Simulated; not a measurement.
# C₂H₇AsSeSi: single points with varied inputs

How do the results and run time of C₂H₇AsSeSi respond when the settings are drawn wide?

The runs use an electronic-structure code, Gaussian basis; the settings change from run to run.

## Step 1: The molecule

The geometry comes from an earlier relaxation with PBE0-D4 in a triple-zeta def2 set; it is a stationary point, not always the lowest conformer.

SMILES `CC(=[Se])[AsH][SiH3]`, 12 atoms, charge 0, spin multiplicity 1.

Atoms are counted from 1 here; the program's logs count them from 0.

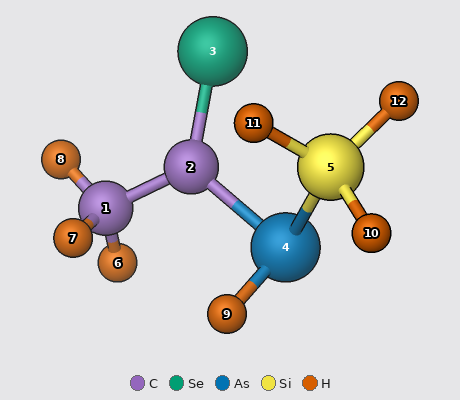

The structure; carbon purple, selenium teal, arsenic blue, silicon yellow, hydrogen orange; atoms are numbered from 1 in the order of the file.

## Step 2: B3LYP/cc-pVDZ

This run has D3(BJ) dispersion, high accuracy.

Input file in.yaml:

```yaml
crystal:
  periodic: [false, false, false]
  atoms:
    - {symbol: C, position_ang: [-1.580871, -1.160328, 0.933404]}
    - {symbol: C, position_ang: [-0.168800, -0.860715, 0.574037]}
    - {symbol: Se, position_ang: [0.973504, -2.090996, 0.022210]}
    - {symbol: As, position_ang: [0.443530, 0.955575, 0.879860]}
    - {symbol: Si, position_ang: [1.577432, 1.220573, -1.175087]}
    - {symbol: H, position_ang: [-1.814543, -0.778912, 1.933447]}
    - {symbol: H, position_ang: [-2.251704, -0.638174, 0.241118]}
    - {symbol: H, position_ang: [-1.786873, -2.229662, 0.891755]}
    - {symbol: H, position_ang: [-0.837191, 1.664219, 0.448567]}
    - {symbol: H, position_ang: [1.590110, 2.681976, -1.460730]}
    - {symbol: H, position_ang: [0.884599, 0.492193, -2.265691]}
    - {symbol: H, position_ang: [2.970807, 0.744261, -1.022881]}
basis:
  gaussian: {orbitals: cc-pVDZ}
hamiltonian: {xc: {name: B3LYP}, dispersion: d3bj}
accuracy: high
output: {forces: true}
```

Started as:

```
dft run in.yaml --threads 4 --pin off --events-out ev --progress --plain --max-ram 10444MiB
```

Output, shortened:

```text
Functional definition: B3LYP
  name "B3LYP"
  cite "Stephens, Devlin, Chabalowski & Frisch, J. Phys. Chem. 98, 11623 (1994) doi:10.1021/j100096a001"
  cite "Becke, Phys. Rev. A 38, 3098 (1988) doi:10.1103/PhysRevA.38.3098"
  cite "Lee, Yang & Parr, Phys. Rev. B 37, 785 (1988) doi:10.1103/PhysRevB.37.785"
  cite "Vosko, Wilk & Nusair, Can. J. Phys. 58, 1200 (1980) doi:10.1139/p80-159"
[...]
3181 factors; integrals over basis functions are off by at most 4.8e-9 eV
[...]
mean field -136257.09620482 eV, -5007.3559271503 hartree, gradient 3.6e-8 eV, S^2 0.000000; 0 other end points of the search recorded, 0 dependent functions left out
[...]
reference -136257.09625200 eV, -5007.3559288839 hartree; 50, 50 occupied and 85, 85 virtual orbitals, 3181 factors
Total energy: -136257.81537000 eV, -5007.3823559830 hartree
Atom 0 at    -1.580871    -1.160328     0.933404 Å, force    -0.062614    -0.034090     0.023121 eV/Å
Atom 1 at    -0.168800    -0.860715     0.574037 Å, force    -0.091680     0.079170     0.000865 eV/Å
Atom 2 at     0.973504    -2.090996     0.022210 Å, force     0.371626    -0.487111    -0.171672 eV/Å
Atom 3 at     0.443530     0.955575     0.879860 Å, force     0.129874     0.314129     0.396385 eV/Å
Atom 4 at     1.577432     1.220573    -1.175087 Å, force     0.068207     0.054024    -0.142035 eV/Å
Atom 5 at    -1.814543    -0.778912     1.933447 Å, force    -0.079592     0.104072     0.280559 eV/Å
Atom 6 at    -2.251704    -0.638174     0.241118 Å, force    -0.199216     0.142691    -0.187342 eV/Å
Atom 7 at    -1.786873    -2.229662     0.891755 Å, force    -0.075871    -0.299455    -0.004575 eV/Å
Atom 8 at    -0.837191     1.664219     0.448567 Å, force    -0.149649     0.087425    -0.051329 eV/Å
Atom 9 at     1.590110     2.681976    -1.460730 Å, force     0.004010     0.177026    -0.040923 eV/Å
Atom 10 at     0.884599     0.492193    -2.265691 Å, force    -0.073534    -0.081046    -0.121112 eV/Å
Atom 11 at     2.970807     0.744261    -1.022881 Å, force     0.158440    -0.056834     0.018059 eV/Å
Dipole moment:    -0.340502     0.238358     0.039926 e Å
```

It took 5.5 s on 4 threads of AMD EPYC 9R45, shared host; peak memory 0.88 GiB.

Largest force 0.636 eV/Å, dipole 2.01 D.

## Step 3: PBE/aug-pcseg-2

Set apart from the defaults: atoms shaken by 0.03 Å, a grid of angular degree 47, D3(BJ) dispersion.

Input file in.yaml:

```yaml
crystal:
  periodic: [false, false, false]
  atoms:
    - {symbol: C, position_ang: [-1.587270, -1.174727, 0.875973]}
    - {symbol: C, position_ang: [-0.188224, -0.870652, 0.609327]}
    - {symbol: Se, position_ang: [0.948833, -2.049548, -0.006954]}
    - {symbol: As, position_ang: [0.431600, 1.001662, 0.892390]}
    - {symbol: Si, position_ang: [1.541880, 1.224638, -1.206173]}
    - {symbol: H, position_ang: [-1.777474, -0.823217, 1.937744]}
    - {symbol: H, position_ang: [-2.263093, -0.626663, 0.240563]}
    - {symbol: H, position_ang: [-1.766983, -2.207152, 0.886726]}
    - {symbol: H, position_ang: [-0.779170, 1.726748, 0.450708]}
    - {symbol: H, position_ang: [1.606532, 2.691967, -1.459450]}
    - {symbol: H, position_ang: [0.870860, 0.502703, -2.291081]}
    - {symbol: H, position_ang: [3.007598, 0.740853, -0.942356]}
basis:
  gaussian: {orbitals: aug-pcseg-2, final_grid: {core_spheres: 20, valence_spheres: 16, degree: 47}}
hamiltonian: {xc: {name: PBE}, dispersion: d3bj}
```

Same command.

Output:

```text
Functional definition: PBE
  name "PBE"
  cite "Perdew, Burke & Ernzerhof, Phys. Rev. Lett. 77, 3865 (1996) doi:10.1103/PhysRevLett.77.3865"
  parent pbe
  parameter kappa = 0.804
  parameter beta = 0.06672455060314922
  exchange = pbe_x(kappa = kappa, mu = beta*pi^2/3)
  correlation = pbe_c(beta = beta)
2040 factors; their error is unknown
mean field evaluation 1: about -136212.9762 eV, gradient 9.2e1 eV
mean field evaluation 2: about -136063.0533 eV, gradient 2.0e2 eV
mean field evaluation 4: about -136231.6011 eV, gradient 2.8e1 eV
mean field evaluation 8: about -136233.8019 eV, gradient 3.9e-1 eV
mean field evaluation 16: about -136233.7433 eV, gradient 3.1e-4 eV
mean field -136233.74331189 eV, -5006.4977241642 hartree, gradient 7.8e-5 eV, S^2 0.000000; 0 other end points of the search recorded, 0 dependent functions left out
reference -136233.74339244 eV, -5006.4977271243 hartree; 50, 50 occupied and 371, 371 virtual orbitals, 2040 factors
Total energy: -136234.12335985 eV, -5006.5116906692 hartree
```

Wall time 6 s (4 threads of AMD EPYC 9R45, shared host); peak memory 1.1 GiB.

## Step 4: PBE/def2-TZVPP

Options: D3(BJ) with three-body dispersion, the search for lower states set to light.

Input file in.yaml:

```yaml
crystal:
  periodic: [false, false, false]
  atoms:
    - {symbol: C, position_ang: [-1.580871, -1.160328, 0.933404]}
    - {symbol: C, position_ang: [-0.168800, -0.860715, 0.574037]}
    - {symbol: Se, position_ang: [0.973504, -2.090996, 0.022210]}
    - {symbol: As, position_ang: [0.443530, 0.955575, 0.879860]}
    - {symbol: Si, position_ang: [1.577432, 1.220573, -1.175087]}
    - {symbol: H, position_ang: [-1.814543, -0.778912, 1.933447]}
    - {symbol: H, position_ang: [-2.251704, -0.638174, 0.241118]}
    - {symbol: H, position_ang: [-1.786873, -2.229662, 0.891755]}
    - {symbol: H, position_ang: [-0.837191, 1.664219, 0.448567]}
    - {symbol: H, position_ang: [1.590110, 2.681976, -1.460730]}
    - {symbol: H, position_ang: [0.884599, 0.492193, -2.265691]}
    - {symbol: H, position_ang: [2.970807, 0.744261, -1.022881]}
basis:
  gaussian: {orbitals: def2-TZVPP}
hamiltonian: {xc: {name: PBE}, dispersion: d3bjatm}
scf: {lower_state_search: light}
output: {forces: true}
```

Launched as before.

Output, shortened:

```text
Functional definition: PBE
  name "PBE"
  cite "Perdew, Burke & Ernzerhof, Phys. Rev. Lett. 77, 3865 (1996) doi:10.1103/PhysRevLett.77.3865"
  parent pbe
[...]
1821 factors; their error is unknown
[...]
mean field -136231.08589887 eV, -5006.4000660369 hartree, gradient 2.8e-5 eV, S^2 0.000000; 0 other end points of the search recorded, 0 dependent functions left out
[...]
reference -136231.08594638 eV, -5006.4000677829 hartree; 50, 50 occupied and 248, 248 virtual orbitals, 1821 factors
Total energy: -136231.46517136 eV, -5006.4140040437 hartree
Atom 0 at    -1.580871    -1.160328     0.933404 Å, force     0.024527     0.014438     0.011395 eV/Å
Atom 1 at    -0.168800    -0.860715     0.574037 Å, force    -0.228723     0.188049     0.057006 eV/Å
Atom 2 at     0.973504    -2.090996     0.022210 Å, force     0.412003    -0.443513    -0.196118 eV/Å
Atom 3 at     0.443530     0.955575     0.879860 Å, force     0.189033     0.144636     0.261014 eV/Å
Atom 4 at     1.577432     1.220573    -1.175087 Å, force    -0.007788    -0.007107    -0.004006 eV/Å
Atom 5 at    -1.814543    -0.778912     1.933447 Å, force    -0.078089     0.073627     0.194997 eV/Å
Atom 6 at    -2.251704    -0.638174     0.241118 Å, force    -0.152848     0.101540    -0.120149 eV/Å
Atom 7 at    -1.786873    -2.229662     0.891755 Å, force    -0.050430    -0.216565    -0.004126 eV/Å
Atom 8 at    -0.837191     1.664219     0.448567 Å, force    -0.192689     0.122103    -0.062789 eV/Å
Atom 9 at     1.590110     2.681976    -1.460730 Å, force     0.005272     0.153409    -0.031508 eV/Å
Atom 10 at     0.884599     0.492193    -2.265691 Å, force    -0.065774    -0.083025    -0.117962 eV/Å
Atom 11 at     2.970807     0.744261    -1.022881 Å, force     0.145506    -0.047591     0.012246 eV/Å
Dipole moment:    -0.351784     0.241372     0.051083 e Å
```

It took 2 s on 4 threads of AMD EPYC 9R45, shared host.

Largest force 0.636 eV/Å, dipole 2.06 D.

## Step 5: PBEsol/aug-cc-pVDZ

This run has charge +1, multiplicity 2, a grid of angular degree 11, finite nuclei.

in.yaml: that of step 4 with these lines changed.

```diff
@@ -16,5 +16,6 @@
 basis:
-  gaussian: {orbitals: def2-TZVPP}
-hamiltonian: {xc: {name: PBE}, dispersion: d3bjatm}
-scf: {lower_state_search: light}
+  gaussian: {orbitals: aug-cc-pVDZ, final_grid: {core_spheres: 5, valence_spheres: 4, degree: 11}, nuclear_model: gaussian}
+total_charge: 1
+magnetization: {spin_polarized: true, initial_magnetization: 1}
+hamiltonian: {xc: {name: PBEsol}}
 output: {forces: true}
```

Same command.

Output, shortened:

```text
Functional definition: PBEsol
  name "PBEsol"
  cite "Perdew et al., Phys. Rev. Lett. 100, 136406 (2008) doi:10.1103/PhysRevLett.100.136406"
  cite "Perdew, Burke & Ernzerhof, Phys. Rev. Lett. 77, 3865 (1996) doi:10.1103/PhysRevLett.77.3865"
  parent pbesol
[...]
2120 factors; their error is unknown
[...]
mean field -136109.79691846 eV, -5001.9427782195 hartree, gradient 2.0e-5 eV, S^2 0.754173; 5 other end points of the search recorded, 0 dependent functions left out
[...]
reference -136109.79698977 eV, -5001.9427808402 hartree; 50, 49 occupied and 158, 159 virtual orbitals, 2120 factors
Total energy: -136109.79698977 eV, -5001.9427808402 hartree
Atom 0 at    -1.580871    -1.160328     0.933404 Å, force     0.266360    -0.254709    -0.227447 eV/Å
Atom 1 at    -0.168800    -0.860715     0.574037 Å, force    -0.452750     0.179343     0.435955 eV/Å
Atom 2 at     0.973504    -2.090996     0.022210 Å, force     0.283001    -0.110963    -0.164212 eV/Å
Atom 3 at     0.443530     0.955575     0.879860 Å, force     0.226410     0.030814     0.224757 eV/Å
Atom 4 at     1.577432     1.220573    -1.175087 Å, force     0.493880     0.472067    -0.559153 eV/Å
Atom 5 at    -1.814543    -0.778912     1.933447 Å, force     0.025057     0.243873     0.507432 eV/Å
Atom 6 at    -2.251704    -0.638174     0.241118 Å, force    -0.248430     0.281904    -0.382469 eV/Å
Atom 7 at    -1.786873    -2.229662     0.891755 Å, force    -0.268048    -0.563381     0.045199 eV/Å
Atom 8 at    -0.837191     1.664219     0.448567 Å, force    -0.247607    -0.045258    -0.027100 eV/Å
Atom 9 at     1.590110     2.681976    -1.460730 Å, force    -0.087031     0.318144     0.112956 eV/Å
Atom 10 at     0.884599     0.492193    -2.265691 Å, force    -0.356000    -0.306447    -0.146438 eV/Å
Atom 11 at     2.970807     0.744261    -1.022881 Å, force     0.365159    -0.245387     0.180521 eV/Å
Dipole moment:    -0.398375    -0.058274    -0.017024 e Å
```

Wall time 3.4 s (4 threads of AMD EPYC 9R45, shared host).

Largest force 0.883 eV/Å, ⟨S²⟩ 0.754.

## Step 6: B3LYP/STO-3G

Set apart from the defaults: D3(BJ) dispersion.

in.yaml: that of step 5 with these lines changed.

```diff
@@ -16,6 +16,4 @@
 basis:
-  gaussian: {orbitals: aug-cc-pVDZ, final_grid: {core_spheres: 5, valence_spheres: 4, degree: 11}, nuclear_model: gaussian}
-total_charge: 1
-magnetization: {spin_polarized: true, initial_magnetization: 1}
-hamiltonian: {xc: {name: PBEsol}}
+  gaussian: {orbitals: STO-3G}
+hamiltonian: {xc: {name: B3LYP}, dispersion: d3bj}
 output: {forces: true}
```

The command is unchanged.

Output, shortened:

```text
Functional definition: B3LYP
  name "B3LYP"
  cite "Stephens, Devlin, Chabalowski & Frisch, J. Phys. Chem. 98, 11623 (1994) doi:10.1021/j100096a001"
  cite "Becke, Phys. Rev. A 38, 3098 (1988) doi:10.1103/PhysRevA.38.3098"
  cite "Lee, Yang & Parr, Phys. Rev. B 37, 785 (1988) doi:10.1103/PhysRevB.37.785"
  cite "Vosko, Wilk & Nusair, Can. J. Phys. 58, 1200 (1980) doi:10.1139/p80-159"
[...]
696 factors; integrals over basis functions are off by at most 3.8e-5 eV
[...]
mean field -134725.16806059 eV, -4951.0586062278 hartree, gradient 4.5e-6 eV, S^2 0.000000; 0 other end points of the search recorded, 0 dependent functions left out
[...]
reference -134725.16828289 eV, -4951.0586143973 hartree; 50, 50 occupied and 12, 12 virtual orbitals, 696 factors
Total energy: -134725.88740089 eV, -4951.0850414963 hartree
[...]
Atom 2 at     0.973504    -2.090996     0.022210 Å, force    -0.607696     0.225661     0.188975 eV/Å
Atom 3 at     0.443530     0.955575     0.879860 Å, force    -0.936432     0.358031    -0.804350 eV/Å
Atom 4 at     1.577432     1.220573    -1.175087 Å, force     0.112815     0.354563     0.021218 eV/Å
Atom 5 at    -1.814543    -0.778912     1.933447 Å, force    -0.148728     0.019511     0.367245 eV/Å
Atom 6 at    -2.251704    -0.638174     0.241118 Å, force    -0.350165     0.089569    -0.234958 eV/Å
Atom 7 at    -1.786873    -2.229662     0.891755 Å, force    -0.185939    -0.395398     0.009064 eV/Å
Atom 8 at    -0.837191     1.664219     0.448567 Å, force     0.922949    -0.599994     0.269227 eV/Å
Atom 9 at     1.590110     2.681976    -1.460730 Å, force     0.028937    -1.029849     0.060840 eV/Å
Atom 10 at     0.884599     0.492193    -2.265691 Å, force     0.453792     0.449056     0.638519 eV/Å
Atom 11 at     2.970807     0.744261    -1.022881 Å, force    -0.854427     0.277936    -0.182532 eV/Å
Dipole moment:    -0.305355     0.387096    -0.086763 e Å
```

It took 0.6 s on 4 threads of AMD EPYC 9R45, shared host.

Largest force 2.820 eV/Å, dipole 2.40 D.

(Part 1 of 2 ends here.)
